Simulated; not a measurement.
**Run report: C₆H₃FHf, molecular dynamics (part 1 of 2)**

C₆H₃FHf, SMILES C#[C][Hf]([F])([C]#C)[C]#C, computed with RKS BLYP/def2-SVP.

The geometry comes from this level: PBE0-D4/def2-TZVP. Figures and captions count atoms from 1; the log counts them from 0 in places.

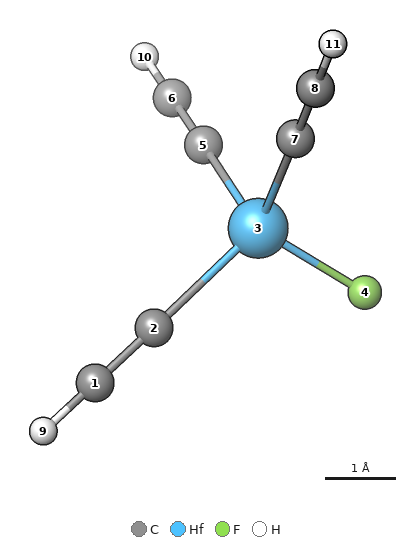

The starting structure (ball-and-stick view, seen at a tilt; atoms are numbered from 1 in the order of the input). Sticks mark near contacts. Bond lengths as drawn: C–C 1.22 Å, C–H 1.07 Å, C–Hf 2.17 Å and F–Hf 1.89 Å.

## The input
```yaml
crystal:
  periodic: [false, false, false]
  atoms:
    - {symbol: C, position_ang: [-0.658883, 0.140228, 3.143528]}
    - {symbol: C, position_ang: [-0.678617, 0.134008, 1.928467]}
    - {symbol: Hf, position_ang: [-0.689830, 0.119558, -0.241940]}
    - {symbol: F, position_ang: [-2.446579, 0.424727, -0.858323]}
    - {symbol: C, position_ang: [0.614353, 1.685586, -0.988699]}
    - {symbol: C, position_ang: [1.354823, 2.556792, -1.400410]}
    - {symbol: C, position_ang: [-0.001853, -1.808667, -0.962806]}
    - {symbol: C, position_ang: [0.394809, -2.886293, -1.360531]}
    - {symbol: H, position_ang: [-0.639773, 0.145343, 4.210825]}
    - {symbol: H, position_ang: [2.006673, 3.321327, -1.761083]}
    - {symbol: H, position_ang: [0.744868, -3.832609, -1.709038]}
basis:
  gaussian: {orbitals: def2-SVP}
hamiltonian: {xc: {name: BLYP}}
md: {timestep: 1 fs, n_steps: 20, ensemble: nvt_nose_hoover, temperature: 300, initial_velocities: maxwell_boltzmann, seed: 122}
```

Machine: 4 threads of Arm Neoverse V1, 23 GiB of memory available, shared host.

Command:
```bash
dft run in.yaml --threads 4 --pin off --events-out ev --progress --plain --max-ram 11315MiB
```

## The program's output
```
Functional definition: BLYP
  name "BLYP"
  cite "Becke, Phys. Rev. A 38, 3098 (1988) doi:10.1103/PhysRevA.38.3098"
  cite "Lee, Yang & Parr, Phys. Rev. B 37, 785 (1988) doi:10.1103/PhysRevB.37.785"
  parameter beta = 0.0042
  parameter a = 0.04918
  parameter b = 0.132
  parameter c = 0.2533
  parameter d = 0.349
  exchange = b88_x(beta = beta)
  correlation = lyp_c(a = a, b = b, c = c, d = d)
1584 factors; their error is unknown
mean field evaluation 1: about -10261.2475 eV, gradient 8.6e1 eV
mean field evaluation 2: about -10107.8246 eV, gradient 2.6e2 eV
mean field evaluation 4: about -10272.7666 eV, gradient 5.9e1 eV
mean field evaluation 8: about -10282.2125 eV, gradient 1.6e-1 eV
mean field evaluation 16: about -10282.1236 eV, gradient 2.8e-3 eV
mean field -10282.12355806 eV, -377.8610712849 hartree, gradient 6.2e-5 eV, S^2 0.000000; 0 other end points of the search recorded, 0 dependent functions left out
the calculation of the forces begins
reference -10282.12402631 eV, -377.8610884931 hartree; 30, 30 occupied and 115, 115 virtual orbitals, 1584 factors
md step     0: t =     0.00 fs  T =   300.0 K  F+E_penalty+E_count = -10282.12355806 eV  E_kin = 0.349002 eV  conserved = -10281.77455606 eV  (32 SCF iters)
these checks for a lower state are left out or cut short: starts, cluster_reference, orbital_swaps, neighbouring_geometries, increment
1584 factors; their error is unknown
mean field -10282.15091520 eV, -377.8620766413 hartree, gradient 1.6e-5 eV, S^2 0.000000; 0 other end points of the search recorded, 0 dependent functions left out
[... from here on the field's lines of each further geometry are left out, up to the last ...]
md step     1: t =     1.00 fs  T =   322.2 K  F+E_penalty+E_count = -10282.15091520 eV  E_kin = 0.374830 eV  conserved = -10281.77608436 eV  (35 SCF iters)
md step     2: t =     2.00 fs  T =   333.7 K  F+E_penalty+E_count = -10282.16547030 eV  E_kin = 0.388157 eV  conserved = -10281.77730607 eV  (35 SCF iters)
md step     3: t =     3.00 fs  T =   319.5 K  F+E_penalty+E_count = -10282.14892329 eV  E_kin = 0.371650 eV  conserved = -10281.77725249 eV  (35 SCF iters)
md step     4: t =     4.00 fs  T =   280.3 K  F+E_penalty+E_count = -10282.10210950 eV  E_kin = 0.326029 eV  conserved = -10281.77604408 eV  (35 SCF iters)
md step     5: t =     5.00 fs  T =   231.1 K  F+E_penalty+E_count = -10282.04348453 eV  E_kin = 0.268859 eV  conserved = -10281.77457898 eV  (35 SCF iters)
md step     6: t =     6.00 fs  T =   190.8 K  F+E_penalty+E_count = -10281.99566633 eV  E_kin = 0.221942 eV  conserved = -10281.77368048 eV  (35 SCF iters)
md step     7: t =     7.00 fs  T =   171.1 K  F+E_penalty+E_count = -10281.97267531 eV  E_kin = 0.199031 eV  conserved = -10281.77361753 eV  (35 SCF iters)
md step     8: t =     8.00 fs  T =   173.2 K  F+E_penalty+E_count = -10281.97559144 eV  E_kin = 0.201440 eV  conserved = -10281.77415812 eV  (35 SCF iters)
md step     9: t =     9.00 fs  T =   190.0 K  F+E_penalty+E_count = -10281.99595711 eV  E_kin = 0.221050 eV  conserved = -10281.77496665 eV  (36 SCF iters)
md step    10: t =    10.00 fs  T =   210.7 K  F+E_penalty+E_count = -10282.02088966 eV  E_kin = 0.245120 eV  conserved = -10281.77590583 eV  (36 SCF iters)
md step    11: t =    11.00 fs  T =   222.8 K  F+E_penalty+E_count = -10282.03568304 eV  E_kin = 0.259168 eV  conserved = -10281.77674763 eV  (36 SCF iters)
md step    12: t =    12.00 fs  T =   216.2 K  F+E_penalty+E_count = -10282.02800145 eV  E_kin = 0.251557 eV  conserved = -10281.77678906 eV  (35 SCF iters)
md step    13: t =    13.00 fs  T =   191.9 K  F+E_penalty+E_count = -10281.99825729 eV  E_kin = 0.223203 eV  conserved = -10281.77551689 eV  (35 SCF iters)
md step    14: t =    14.00 fs  T =   166.1 K  F+E_penalty+E_count = -10281.96629972 eV  E_kin = 0.193199 eV  conserved = -10281.77368092 eV  (35 SCF iters)
md step    15: t =    15.00 fs  T =   161.3 K  F+E_penalty+E_count = -10281.95979473 eV  E_kin = 0.187618 eV  conserved = -10281.77288218 eV  (36 SCF iters)
md step    16: t =    16.00 fs  T =   187.2 K  F+E_penalty+E_count = -10281.99072236 eV  E_kin = 0.217724 eV  conserved = -10281.77385568 eV  (35 SCF iters)
md step    17: t =    17.00 fs  T =   232.1 K  F+E_penalty+E_count = -10282.04459555 eV  E_kin = 0.269988 eV  conserved = -10281.77566622 eV  (35 SCF iters)
md step    18: t =    18.00 fs  T =   273.7 K  F+E_penalty+E_count = -10282.09393770 eV  E_kin = 0.318393 eV  conserved = -10281.77685949 eV  (35 SCF iters)
md step    19: t =    19.00 fs  T =   296.0 K  F+E_penalty+E_count = -10282.11967501 eV  E_kin = 0.344302 eV  conserved = -10281.77698317 eV  (35 SCF iters)
the calculation of the forces begins
reference -10282.11915282 eV, -377.8609093954 hartree; 30, 30 occupied and 115, 115 virtual orbitals, 1584 factors
1584 factors; their error is unknown
mean field evaluation 192: about -10281.8247 eV, gradient 1.1e1 eV
mean field -10282.11868068 eV, -377.8608920446 hartree, gradient 2.0e-5 eV, S^2 0.000000; 1 other end points of the search recorded, 0 dependent functions left out
the calculation of the forces begins
reference -10282.11915282 eV, -377.8609093954 hartree; 30, 30 occupied and 115, 115 virtual orbitals, 1584 factors
md step    20: t =    20.00 fs  T =   295.8 K  F+E_penalty+E_count = -10282.11868068 eV  E_kin = 0.344089 eV  conserved = -10281.77651094 eV  (37 SCF iters)
```

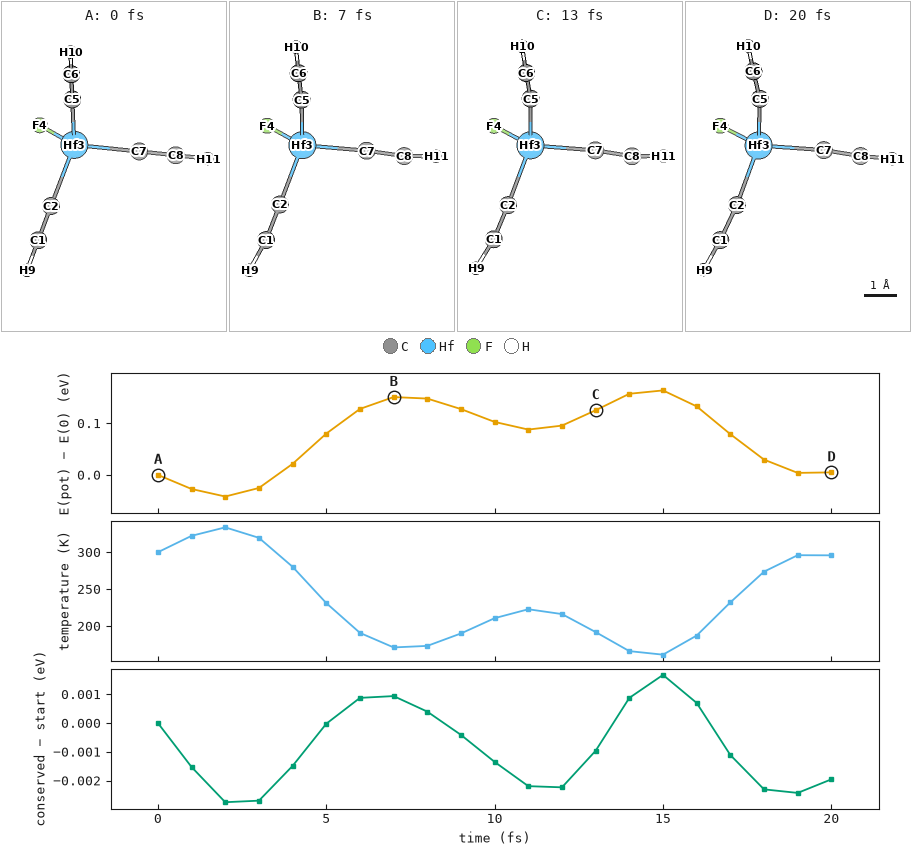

Frames of the molecular dynamics (ball-and-stick, seen at a tilt) above the curves, on which the letters mark them. The trajectory kept here has 21 frames over 20 fs. The temperature starts at 300 K, ranges from 161 to 334 K and averages 223 K over the second half. The potential energy ends 0.005 eV above its first value. The conserved quantity stays within 0.0044 eV. After an unweighted best fit of the last frame on the first, the root-mean-square displacement is 0.14 Å, and H9 has moved furthest (0.24 Å).

```
Total energy: -10282.11915282 eV, -377.8609093954 hartree
Atom 0 at    -0.778235     0.131589     3.122359 Å, force    -0.109032     0.023213    -1.105594 eV/Å
Atom 1 at    -0.633403     0.113548     1.881968 Å, force     0.017808    -0.020316     2.031410 eV/Å
Atom 2 at    -0.683122     0.110250    -0.231237 Å, force    -0.005779     0.507668    -1.459654 eV/Å
Atom 3 at    -2.484375     0.514553    -0.803356 Å, force     0.220362    -0.114163     0.057998 eV/Å
Atom 4 at     0.697838     1.627112    -1.043463 Å, force     0.574772     1.248507    -0.291284 eV/Å
Atom 5 at     1.311987     2.639341    -1.470315 Å, force    -0.939678    -1.425590     0.428137 eV/Å
Atom 6 at     0.029801    -1.790887    -1.006490 Å, force    -0.093290    -0.028530     0.199626 eV/Å
Atom 7 at     0.408366    -2.915595    -1.352768 Å, force    -0.093775     0.036712    -0.207748 eV/Å
Atom 8 at    -1.007806     0.164675     4.172689 Å, force     0.112134    -0.017394     0.332159 eV/Å
Atom 9 at     1.801766     3.496569    -1.906846 Å, force     0.154970     0.103642     0.027190 eV/Å
Atom 10 at     0.702621    -3.874933    -1.736536 Å, force     0.161508    -0.313750    -0.012240 eV/Å
Dipole moment:     0.180216    -0.076770     0.205474 e Å
```

## Trajectory as extended XYZ (Å, eV, eV/Å), 19 of the 21 frames kept, from step=0 to step=20
```
11
Properties=species:S:1:pos:R:3:forces:R:3 step=0 time_fs=0.0 energy=-10282.12356 temperature=300.0
C    -0.6589    0.1402    3.1435    0.0180   0.0107   1.7541
C    -0.6786    0.1340    1.9285   -0.0222  -0.0119  -1.9742
Hf   -0.6898    0.1196   -0.2419    0.4994  -0.0867   0.1752
F    -2.4466    0.4247   -0.8583   -0.8474   0.1473  -0.2973
C     0.6144    1.6856   -0.9887   -1.1954  -1.4198   0.6734
C     1.3548    2.5568   -1.4004    1.0607   1.2621  -0.5990
C    -0.0019   -1.8087   -0.9628   -0.6357   1.7521   0.6509
C     0.3948   -2.8863   -1.3605    0.5634  -1.5570  -0.5789
H    -0.6398    0.1453    4.2108    0.0125   0.0024   0.5783
H     2.0067    3.3213   -1.7611    0.3550   0.4133  -0.1946
H     0.7449   -3.8326   -1.7090    0.1916  -0.5125  -0.1878
11
Properties=species:S:1:pos:R:3:forces:R:3 step=1 time_fs=1.0 energy=-10282.15092 temperature=322.2
C    -0.6613    0.1393    3.1407   -0.0768   0.0202   1.1716
C    -0.6779    0.1332    1.9188    0.0323  -0.0132  -1.1247
Hf   -0.6899    0.1190   -0.2411    0.5874  -0.1122   0.0757
F    -2.4433    0.4284   -0.8538   -0.9704   0.1676  -0.3380
C     0.6147    1.6781   -0.9906   -0.5475  -0.6738   0.3497
C     1.3554    2.5626   -1.4026    0.5455   0.7055  -0.3831
C    -0.0013   -1.8049   -0.9654   -0.5628   1.5615   0.6071
C     0.3961   -2.8863   -1.3571    0.5196  -1.5128  -0.6156
H    -0.6810    0.1498    4.2105    0.0495  -0.0043   0.4831
H     1.9914    3.3372   -1.7843    0.2544   0.2758  -0.1046
H     0.7342   -3.8328   -1.7254    0.1689  -0.4144  -0.1210
11
Properties=species:S:1:pos:R:3:forces:R:3 step=2 time_fs=2.0 energy=-10282.16547 temperature=333.7
C    -0.6639    0.1383    3.1388   -0.1775   0.0317   0.6380
C    -0.6772    0.1324    1.9083    0.0817  -0.0136  -0.1124
Hf   -0.6899    0.1185   -0.2403    0.6457  -0.1249  -0.0381
F    -2.4406    0.4321   -0.8495   -1.0815   0.1864  -0.3743
C     0.6146    1.6701   -0.9923    0.1504   0.1535  -0.0064
C     1.3565    2.5689   -1.4051    0.0593   0.1724  -0.1909
C    -0.0012   -1.8000   -0.9674   -0.3923   1.1043   0.4679
C     0.3977   -2.8875   -1.3541    0.4244  -1.3366  -0.6127
H    -0.7217    0.1542    4.2148    0.0985  -0.0140   0.1976
H     1.9785    3.3556   -1.8085    0.0835   0.0418   0.0367
H     0.7252   -3.8369   -1.7429    0.1077  -0.2011  -0.0055
11
Properties=species:S:1:pos:R:3:forces:R:3 step=3 time_fs=3.0 energy=-10282.14892 temperature=319.5
C    -0.6665    0.1374    3.1375   -0.2875   0.0456   0.1739
C    -0.6764    0.1317    1.8976    0.1218  -0.0138   0.9173
Hf   -0.6898    0.1180   -0.2395    0.6808  -0.1190  -0.1618
F    -2.4384    0.4359   -0.8454   -1.1761   0.2026  -0.4045
C     0.6146    1.6623   -0.9940    0.7976   0.9417  -0.3399
C     1.3576    2.5754   -1.4078   -0.3723  -0.3045  -0.0355
C    -0.0014   -1.7941   -0.9691   -0.1508   0.4497   0.2604
C     0.3998   -2.8898   -1.3517    0.2701  -1.0054  -0.5636
H    -0.7615    0.1585    4.2210    0.1672  -0.0268  -0.1656
H     1.9665    3.3745   -1.8323   -0.0912  -0.2109   0.1926
H     0.7172   -3.8429   -1.7605    0.0405   0.0407   0.1265
11
Properties=species:S:1:pos:R:3:forces:R:3 step=4 time_fs=4.0 energy=-10282.10211 temperature=280.3
C    -0.6694    0.1365    3.1362   -0.3975   0.0604  -0.2439
C    -0.6756    0.1308    1.8877    0.1517  -0.0144   1.8446
Hf   -0.6898    0.1174   -0.2387    0.7005  -0.0914  -0.2896
F    -2.4368    0.4399   -0.8415   -1.2498   0.2153  -0.4273
C     0.6153    1.6552   -0.9959    1.3235   1.6010  -0.6113
C     1.3584    2.5816   -1.4105   -0.7433  -0.7203   0.0885
C    -0.0017   -1.7879   -0.9706    0.1248  -0.3035   0.0216
C     0.4020   -2.8929   -1.3497    0.0636  -0.5282  -0.4663
H    -0.7996    0.1625    4.2257    0.2468  -0.0406  -0.4785
H     1.9536    3.3913   -1.8543   -0.2140  -0.4079   0.3228
H     0.7096   -3.8486   -1.7768   -0.0062   0.2296   0.2394
```

Run time: the run behind this (11 atoms in its input) needed 48 s (wall time) on 4 threads of Arm Neoverse V1. The machine was shared, so the time is rough. The program was a development build.
